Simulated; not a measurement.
## Molecular dynamics, with input and output: CH4Mg

System: CH4Mg, SMILES [CH3][MgH].
Method: RKS revPBE-d4/6-31G*.

The geometry comes from this level: PBE0-D4/def2-TZVP. Figures and captions count atoms from 1; the log counts them from 0 in places.

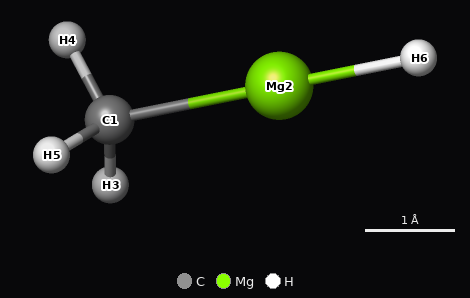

The starting structure (ball-and-stick view, seen at a tilt; atoms are numbered from 1 in the order of the input). Sticks mark near contacts.

Input:
```yaml
crystal:
  periodic: [false, false, false]
  atoms:
    - {symbol: C, position_ang: [-0.170528, -0.507495, -0.575402]}
    - {symbol: Mg, position_ang: [0.306674, 0.827573, 0.950399]}
    - {symbol: H, position_ang: [-0.684057, -0.011680, -1.405917]}
    - {symbol: H, position_ang: [-0.829680, -1.308977, -0.225496]}
    - {symbol: H, position_ang: [0.721400, -0.986981, -0.992344]}
    - {symbol: H, position_ang: [0.698191, 1.923659, 2.202559]}
basis:
  gaussian: {orbitals: "6-31G*"}
hamiltonian: {xc: {name: revPBE}, dispersion: d4}
md: {timestep: 2 fs, n_steps: 20, ensemble: nvt_langevin, temperature: 1000, initial_velocities: maxwell_boltzmann, friction: 0.01, seed: 63}
```

Hardware: 4 threads of Arm Neoverse V1, 23 GiB of memory available, shared host.

Launched with:
```bash
dft run in.yaml --threads 4 --pin off --events-out ev --progress --plain --max-ram 10444MiB
```

The program's output:
```
Functional definition: revPBE
  name "revPBE"
  cite "Zhang & Yang, Phys. Rev. Lett. 80, 890 (1998) doi:10.1103/PhysRevLett.80.890"
  cite "Perdew, Burke & Ernzerhof, Phys. Rev. Lett. 77, 3865 (1996) doi:10.1103/PhysRevLett.77.3865"
  parameter kappa = 1.245
  parameter beta = 0.06672455060314922
  exchange = pbe_x(kappa = kappa, mu = beta*pi^2/3)
  correlation = pbe_c(beta = beta)
557 factors; their error is unknown
mean field evaluation 1: about -6535.9777 eV, gradient 5.5e1 eV
mean field evaluation 2: about -6517.6032 eV, gradient 8.3e1 eV
mean field evaluation 4: about -6543.7964 eV, gradient 5.0e0 eV
mean field evaluation 8: about -6543.9349 eV, gradient 2.0e-2 eV
mean field evaluation 16: about -6543.8954 eV, gradient 4.1e-6 eV
mean field -6543.89543719 eV, -240.4837217051 hartree, gradient 4.1e-6 eV, S^2 0.000000; 0 other end points of the search recorded, 0 dependent functions left out
the calculation of the forces begins
reference -6543.89549549 eV, -240.4837238475 hartree; 11, 11 occupied and 31, 31 virtual orbitals, 557 factors
md step     0: t =     0.00 fs  T =   833.3 K  F+E_penalty+E_count = -6544.10615004 eV  E_kin = 0.646300 eV  (23 SCF iters)
these checks for a lower state are left out or cut short: starts, cluster_reference, orbital_swaps, neighbouring_geometries, increment
557 factors; their error is unknown
mean field -6543.70592428 eV, -240.4767572342 hartree, gradient 1.6e-5 eV, S^2 0.000000; 0 other end points of the search recorded, 0 dependent functions left out
[... from here on the field's lines of each further geometry are left out, up to the last ...]
md step     1: t =     2.00 fs  T =   597.3 K  F+E_penalty+E_count = -6543.91533029 eV  E_kin = 0.463205 eV  (24 SCF iters, 93 dispersion substeps)
md step     2: t =     4.00 fs  T =   495.9 K  F+E_penalty+E_count = -6543.83458566 eV  E_kin = 0.384567 eV  (25 SCF iters, 93 dispersion substeps)
md step     3: t =     6.00 fs  T =   362.2 K  F+E_penalty+E_count = -6543.64750835 eV  E_kin = 0.280905 eV  (25 SCF iters, 93 dispersion substeps)
md step     4: t =     8.00 fs  T =   368.3 K  F+E_penalty+E_count = -6543.62925235 eV  E_kin = 0.285677 eV  (24 SCF iters, 93 dispersion substeps)
md step     5: t =    10.00 fs  T =   681.3 K  F+E_penalty+E_count = -6543.89708349 eV  E_kin = 0.528355 eV  (25 SCF iters, 93 dispersion substeps)
md step     6: t =    12.00 fs  T =   704.9 K  F+E_penalty+E_count = -6543.92908601 eV  E_kin = 0.546700 eV  (25 SCF iters, 93 dispersion substeps)
md step     7: t =    14.00 fs  T =   763.3 K  F+E_penalty+E_count = -6543.88509862 eV  E_kin = 0.591971 eV  (25 SCF iters, 93 dispersion substeps)
md step     8: t =    16.00 fs  T =   592.9 K  F+E_penalty+E_count = -6543.61892828 eV  E_kin = 0.459827 eV  (24 SCF iters, 93 dispersion substeps)
md step     9: t =    18.00 fs  T =   407.9 K  F+E_penalty+E_count = -6543.46498520 eV  E_kin = 0.316354 eV  (25 SCF iters, 93 dispersion substeps)
md step    10: t =    20.00 fs  T =   479.6 K  F+E_penalty+E_count = -6543.61797812 eV  E_kin = 0.371993 eV  (25 SCF iters, 93 dispersion substeps)
md step    11: t =    22.00 fs  T =   707.3 K  F+E_penalty+E_count = -6543.78543930 eV  E_kin = 0.548517 eV  (25 SCF iters, 93 dispersion substeps)
md step    12: t =    24.00 fs  T =   662.0 K  F+E_penalty+E_count = -6543.65140956 eV  E_kin = 0.513411 eV  (25 SCF iters, 93 dispersion substeps)
md step    13: t =    26.00 fs  T =   903.8 K  F+E_penalty+E_count = -6543.81557754 eV  E_kin = 0.700972 eV  (24 SCF iters, 93 dispersion substeps)
md step    14: t =    28.00 fs  T =   484.0 K  F+E_penalty+E_count = -6543.50657750 eV  E_kin = 0.375339 eV  (26 SCF iters, 93 dispersion substeps)
md step    15: t =    30.00 fs  T =   486.4 K  F+E_penalty+E_count = -6543.44922293 eV  E_kin = 0.377204 eV  (25 SCF iters, 93 dispersion substeps)
md step    16: t =    32.00 fs  T =   779.5 K  F+E_penalty+E_count = -6543.71081580 eV  E_kin = 0.604576 eV  (24 SCF iters, 93 dispersion substeps)
md step    17: t =    34.00 fs  T =   858.8 K  F+E_penalty+E_count = -6543.72620521 eV  E_kin = 0.666015 eV  (25 SCF iters, 93 dispersion substeps)
md step    18: t =    36.00 fs  T =   898.6 K  F+E_penalty+E_count = -6543.78496826 eV  E_kin = 0.696882 eV  (24 SCF iters, 93 dispersion substeps)
md step    19: t =    38.00 fs  T =   939.9 K  F+E_penalty+E_count = -6543.65495800 eV  E_kin = 0.728950 eV  (25 SCF iters, 93 dispersion substeps)
the calculation of the forces begins
reference -6543.08313271 eV, -240.4538700662 hartree; 11, 11 occupied and 31, 31 virtual orbitals, 557 factors
557 factors; their error is unknown
mean field -6543.08307569 eV, -240.4538679704 hartree, gradient 7.6e-6 eV, S^2 0.000000; 1 other end points of the search recorded, 0 dependent functions left out
the calculation of the forces begins
reference -6543.08313271 eV, -240.4538700662 hartree; 11, 11 occupied and 31, 31 virtual orbitals, 557 factors
md step    20: t =    40.00 fs  T =   504.5 K  F+E_penalty+E_count = -6543.29728767 eV  E_kin = 0.391259 eV  (25 SCF iters, 93 dispersion substeps)
```

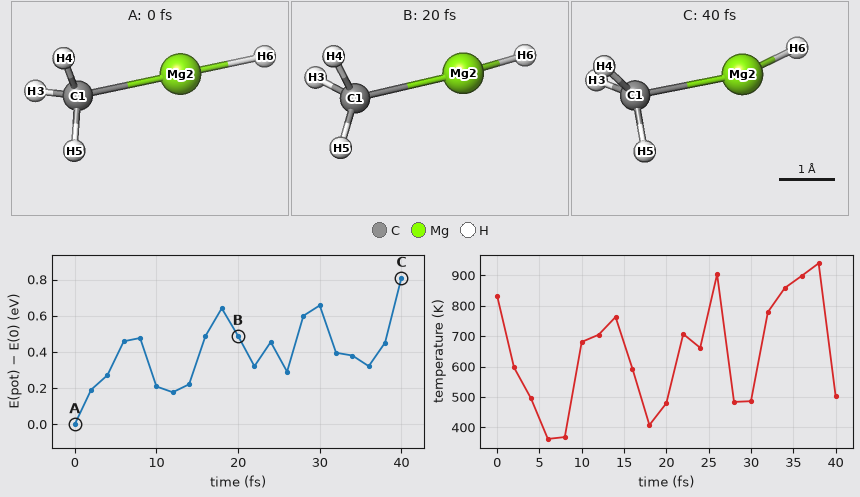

Frames of the molecular dynamics (ball-and-stick, seen at a tilt) above the curves, on which the letters mark them. The trajectory kept here has 21 frames over 40 fs. The temperature starts at 833 K, ranges from 362 to 940 K and averages 700 K over the second half. The potential energy ends 0.809 eV above its first value. After an unweighted best fit of the last frame on the first, the root-mean-square displacement is 0.32 Å.

```
Total energy: -6543.29734470 eV, -240.4617422116 hartree
Atom 0 at    -0.452474    -0.383494    -0.710235 Å, force    -1.962197     0.619031     0.774508 eV/Å
Atom 1 at     0.238698     0.832467     0.959736 Å, force    -0.773897    -0.376561    -0.011971 eV/Å
Atom 2 at    -1.640059     0.074600    -0.821552 Å, force     3.297019    -0.518882    -0.528207 eV/Å
Atom 3 at    -0.663583    -1.466564    -0.770085 Å, force     0.346069    -0.025018     0.476858 eV/Å
Atom 4 at     0.385788    -0.190858    -1.425890 Å, force    -1.188191     0.409602    -0.596654 eV/Å
Atom 5 at    -0.075564     2.099475     2.151832 Å, force     0.281197    -0.108172    -0.114534 eV/Å
Dipole moment:     0.337884    -0.132768    -0.102675 e Å
```

Trajectory as extended XYZ (Å, eV, eV/Å), 21 frames, from step=0 to step=20:
```
6
Properties=species:S:1:pos:R:3:forces:R:3 step=0 time_fs=0.0 energy=-6544.10615 temperature=833.3
C    -0.1705   -0.5075   -0.5754    0.0438   0.1227   0.1402
Mg    0.3067    0.8276    0.9504    0.0044   0.0124   0.0142
H    -0.6841   -0.0117   -1.4059   -0.1789   0.1546  -0.2970
H    -0.8297   -1.3090   -0.2255   -0.2283  -0.2852   0.1033
H     0.7214   -0.9870   -0.9923    0.2977  -0.1760  -0.1567
H     0.6982    1.9237    2.2026    0.0613   0.1715   0.1960
6
Properties=species:S:1:pos:R:3:forces:R:3 step=1 time_fs=2.0 energy=-6543.91533 temperature=597.3
C    -0.1828   -0.5061   -0.5898    1.3259  -1.7939   2.2987
Mg    0.3066    0.8268    0.9562    0.2379   0.2262   0.2595
H    -0.6244    0.0259   -1.3569   -1.9870   1.1476  -1.8976
H    -0.7619   -1.3751   -0.1601   -0.1402   0.7555  -0.6159
H     0.6595   -0.9813   -1.1020    0.6436  -0.1626   0.1244
H     0.7068    1.9941    2.2297   -0.0802  -0.1729  -0.1691
6
Properties=species:S:1:pos:R:3:forces:R:3 step=2 time_fs=4.0 energy=-6543.83459 temperature=495.9
C    -0.1919   -0.5107   -0.5962    1.1636  -0.6737   0.3558
Mg    0.3050    0.8284    0.9639    0.3632   0.3473   0.3037
H    -0.6416    0.1148   -1.3797   -1.2529  -0.3584   0.1283
H    -0.7044   -1.3994   -0.1053   -0.3947   0.9934  -1.0089
H     0.6270   -0.9678   -1.1992    0.2697   0.0612   0.5718
H     0.6915    2.0547    2.2446   -0.1489  -0.3699  -0.3507
6
Properties=species:S:1:pos:R:3:forces:R:3 step=3 time_fs=6.0 energy=-6543.64751 temperature=362.2
C    -0.2003   -0.5207   -0.5995    1.1538   1.3702  -1.6756
Mg    0.3054    0.8301    0.9734    0.3583   0.3840   0.1861
H    -0.7094    0.1932   -1.4122   -0.2532  -1.7898   1.7595
H    -0.6636   -1.3800   -0.0745   -0.8587   0.2840  -0.8581
H     0.6168   -0.9374   -1.2712   -0.2506   0.1946   0.9775
H     0.6554    2.0982    2.2430   -0.1496  -0.4430  -0.3894
6
Properties=species:S:1:pos:R:3:forces:R:3 step=4 time_fs=8.0 energy=-6543.62925 temperature=368.3
C    -0.2040   -0.5290   -0.6092    0.8731   2.6443  -1.9447
Mg    0.3081    0.8305    0.9835    0.2839   0.3131  -0.0153
H    -0.7852    0.2111   -1.3869    0.2178  -2.0209   1.9271
H    -0.6610   -1.3494   -0.0721   -1.0865  -0.4958  -0.4827
H     0.5970   -0.8996   -1.3081   -0.1750  -0.0217   0.8381
H     0.6109    2.1275    2.2193   -0.1132  -0.4190  -0.3225
6
Properties=species:S:1:pos:R:3:forces:R:3 step=5 time_fs=10.0 energy=-6543.89708 temperature=681.3
C    -0.2030   -0.5270   -0.6282   -0.0910   2.1893  -0.0175
Mg    0.3125    0.8298    0.9925    0.1796   0.1169  -0.2616
H    -0.8475    0.1583   -1.2888    0.0238  -1.1056   0.8770
H    -0.6981   -1.3354   -0.0960   -0.6663  -0.4598  -0.3991
H     0.5602   -0.8769   -1.3143    0.6096  -0.4376  -0.0293
H     0.5562    2.1472    2.1748   -0.0557  -0.3031  -0.1695
6
Properties=species:S:1:pos:R:3:forces:R:3 step=6 time_fs=12.0 energy=-6543.92909 temperature=704.9
C    -0.2049   -0.5166   -0.6502    0.3449   0.0992   2.6707
Mg    0.3169    0.8293    0.9989    0.0563  -0.1704  -0.5332
H    -0.9047    0.0758   -1.1645   -1.3872   0.9726  -1.2038
H    -0.7536   -1.3338   -0.1516    0.0284  -0.2657  -0.2620
H     0.5382   -0.8784   -1.3192    0.9497  -0.5245  -0.7057
H     0.4953    2.1643    2.1139    0.0081  -0.1112   0.0340
6
Properties=species:S:1:pos:R:3:forces:R:3 step=7 time_fs=14.0 energy=-6543.88510 temperature=763.3
C    -0.2103   -0.5040   -0.6664    0.1150  -0.4640   1.8749
Mg    0.3196    0.8281    1.0039   -0.0684  -0.4842  -0.8234
H    -1.0303    0.0525   -1.0895   -0.2732   0.7300  -1.2276
H    -0.8048   -1.3374   -0.2161    0.6040  -0.2113  -0.0405
H     0.5592   -0.9077   -1.3535   -0.4355   0.3029  -0.0287
H     0.4344    2.1762    2.0504    0.0582   0.1266   0.2454
6
Properties=species:S:1:pos:R:3:forces:R:3 step=8 time_fs=16.0 energy=-6543.61893 temperature=592.9
C    -0.2166   -0.4896   -0.6801   -1.4346  -0.2524   0.6476
Mg    0.3197    0.8228    1.0059   -0.1639  -0.6482  -1.0011
H    -1.1848    0.0692   -1.0562    2.0345  -0.3595  -0.5957
H    -0.8291   -1.3563   -0.2860    0.9115  -0.0196   0.1237
H     0.5728   -0.9338   -1.3965   -1.4259   1.0324   0.4802
H     0.3812    2.1904    2.0021    0.0784   0.2472   0.3453
6
Properties=species:S:1:pos:R:3:forces:R:3 step=9 time_fs=18.0 energy=-6543.46498 temperature=407.9
C    -0.2253   -0.4773   -0.6931   -2.2638  -0.0787   0.4634
Mg    0.3164    0.8143    1.0063   -0.2322  -0.6052  -1.0279
H    -1.2705    0.0651   -1.0528    2.7399  -0.5222  -0.3881
H    -0.8185   -1.3758   -0.3626    0.7726  -0.0868   0.4400
H     0.5302   -0.9184   -1.4275   -1.1026   1.1048   0.1994
H     0.3359    2.2122    1.9726    0.0861   0.1882   0.3132
6
Properties=species:S:1:pos:R:3:forces:R:3 step=10 time_fs=20.0 energy=-6543.61798 temperature=479.6
C    -0.2415   -0.4697   -0.7026   -2.5093   0.4234   0.8982
Mg    0.3089    0.8072    1.0084   -0.2782  -0.4487  -0.9749
H    -1.2616    0.0365   -1.0745    2.2713  -0.1969  -0.2799
H    -0.7869   -1.3903   -0.4217    0.3712  -0.4744   0.7738
H     0.4546   -0.8634   -1.4486    0.0489   0.6732  -0.6318
H     0.2961    2.2431    1.9565    0.0960   0.0234   0.2146
6
Properties=species:S:1:pos:R:3:forces:R:3 step=11 time_fs=22.0 energy=-6543.78544 temperature=707.3
C    -0.2694   -0.4633   -0.7099   -0.3122  -0.4237   1.6983
Mg    0.2985    0.8020    1.0106   -0.2943  -0.2934  -0.9192
H    -1.1669   -0.0041   -1.0955   -0.4236   1.0383  -0.8558
H    -0.7425   -1.4201   -0.4557    0.0981  -0.5803   0.8419
H     0.3899   -0.7947   -1.4897    0.8235   0.3907  -0.8961
H     0.2657    2.2744    1.9419    0.1084  -0.1316   0.1309
6
Properties=species:S:1:pos:R:3:forces:R:3 step=12 time_fs=24.0 energy=-6543.65141 temperature=662.0
C    -0.3016   -0.4558   -0.7151    3.2464  -2.5418   2.0340
Mg    0.2870    0.7977    1.0117   -0.3223  -0.2387  -0.9558
H    -1.0913   -0.0121   -1.1389   -3.6570   2.4114  -1.8493
H    -0.6960   -1.4679   -0.4711    0.0529   0.1011   0.5033
H     0.3545   -0.7200   -1.5631    0.5568   0.4273   0.1325
H     0.2341    2.2861    1.9229    0.1231  -0.1593   0.1353
6
Properties=species:S:1:pos:R:3:forces:R:3 step=13 time_fs=26.0 energy=-6543.81558 temperature=903.8
C    -0.3246   -0.4517   -0.7147    0.2395  -0.5204  -1.0858
Mg    0.2778    0.7948    1.0098   -0.3999  -0.2079  -1.0141
H    -1.1625    0.0777   -1.2600   -0.0093  -0.3147   0.8158
H    -0.6472   -1.5129   -0.4701   -0.0922   0.9014  -0.0240
H     0.3367   -0.6251   -1.6332    0.1203   0.2717   1.1445
H     0.1943    2.2776    1.9186    0.1415  -0.1300   0.1637
6
Properties=species:S:1:pos:R:3:forces:R:3 step=14 time_fs=28.0 energy=-6543.50658 temperature=484.0
C    -0.3437   -0.4493   -0.7140   -0.6899   1.2185  -2.2648
Mg    0.2719    0.7950    1.0074   -0.4937  -0.1833  -1.0232
H    -1.2341    0.1672   -1.3467    1.2841  -1.6204   2.0812
H    -0.6030   -1.5180   -0.4646   -0.3683   0.7883  -0.3257
H     0.3145   -0.5133   -1.6569    0.1043  -0.1110   1.3496
H     0.1501    2.2590    1.9334    0.1635  -0.0921   0.1830
6
Properties=species:S:1:pos:R:3:forces:R:3 step=15 time_fs=30.0 energy=-6543.44922 temperature=486.4
C    -0.3635   -0.4446   -0.7170   -0.8310   2.4707  -1.7845
Mg    0.2661    0.7980    1.0038   -0.5683  -0.2091  -0.9760
H    -1.2541    0.2054   -1.3412    1.2147  -1.8664   2.1711
H    -0.5756   -1.4983   -0.4758   -0.5661   0.0997  -0.3452
H     0.2899   -0.4038   -1.6282    0.5676  -0.4516   0.7359
H     0.1031    2.2382    1.9529    0.1830  -0.0433   0.1987
6
Properties=species:S:1:pos:R:3:forces:R:3 step=16 time_fs=32.0 energy=-6543.71082 temperature=779.5
C    -0.3882   -0.4347   -0.7230   -0.4545   2.1436  -0.2218
Mg    0.2600    0.8019    0.9962   -0.6356  -0.2451  -0.8229
H    -1.2284    0.1741   -1.2544    0.1916  -1.2032   1.3614
H    -0.5730   -1.4908   -0.5133   -0.4665  -0.1458  -0.2720
H     0.2912   -0.3172   -1.5633    1.1562  -0.5188  -0.2211
H     0.0483    2.2179    1.9770    0.2088  -0.0307   0.1765
6
Properties=species:S:1:pos:R:3:forces:R:3 step=17 time_fs=34.0 energy=-6543.72620 temperature=858.8
C    -0.4162   -0.4183   -0.7267    3.0891  -0.8326   1.9201
Mg    0.2550    0.8076    0.9861   -0.6837  -0.2983  -0.6007
H    -1.2056    0.0971   -1.1140   -3.2318   1.3895  -0.9444
H    -0.5873   -1.4957   -0.5699   -0.1339   0.1541  -0.1387
H     0.3335   -0.2562   -1.4999    0.7251  -0.3957  -0.3778
H    -0.0011    2.1945    2.0036    0.2352  -0.0170   0.1414
6
Properties=species:S:1:pos:R:3:forces:R:3 step=18 time_fs=36.0 energy=-6543.78497 temperature=898.6
C    -0.4341   -0.4036   -0.7249    3.3166  -0.9985   1.1800
Mg    0.2507    0.8156    0.9770   -0.7002  -0.3960  -0.4231
H    -1.3122    0.0689   -0.9935   -2.3125   1.2999  -0.9949
H    -0.6121   -1.4965   -0.6367    0.1881   0.3197   0.0656
H     0.3910   -0.2161   -1.4688   -0.7355  -0.2467   0.0576
H    -0.0326    2.1642    2.0357    0.2436   0.0216   0.1149
6
Properties=species:S:1:pos:R:3:forces:R:3 step=19 time_fs=38.0 energy=-6543.65496 temperature=939.9
C    -0.4414   -0.3946   -0.7198   -0.6173   0.7098   0.4140
Mg    0.2451    0.8240    0.9686   -0.7441  -0.4232  -0.2384
H    -1.5144    0.0794   -0.9032    2.1344  -0.3704  -0.3559
H    -0.6451   -1.4815   -0.7082    0.3423   0.0719   0.2753
H     0.4124   -0.1977   -1.4434   -1.3724   0.0326  -0.1163
H    -0.0541    2.1322    2.0889    0.2570  -0.0207   0.0214
6
Properties=species:S:1:pos:R:3:forces:R:3 step=20 time_fs=40.0 energy=-6543.29729 temperature=504.5
C    -0.4525   -0.3835   -0.7102   -1.9622   0.6190   0.7745
Mg    0.2387    0.8325    0.9597   -0.7739  -0.3766  -0.0120
H    -1.6401    0.0746   -0.8216    3.2970  -0.5189  -0.5282
H    -0.6636   -1.4666   -0.7701    0.3461  -0.0250   0.4769
H     0.3858   -0.1909   -1.4259   -1.1882   0.4096  -0.5967
H    -0.0756    2.0995    2.1518    0.2812  -0.1082  -0.1145
```

Summary:

- outcome: finished
- mean temperature over the second half: 700 K
- trajectory: 20 steps, 40 fs
- ensemble: nvt_langevin
- temperature in the input: 1000 K
- time step: 2 fs
- potential energy (last step): −6543.2973 eV
- mean-field energy (last step): −6543.0831 eV
- dispersion energy (last step): −0.2142 eV
- SCF solution under orbital rotations (last step): stable
- largest force (length of the vector) (last step): 3.379 eV/Å
- dipole moment (last step): 1.81 D
- wall time: 6 s (CPU time 20 s)
- peak memory: 0.09 GiB

Notes:

So short a trajectory is not equilibrated. The logged temperature at the start can lie below the typed one, since it is counted over all degrees of freedom.
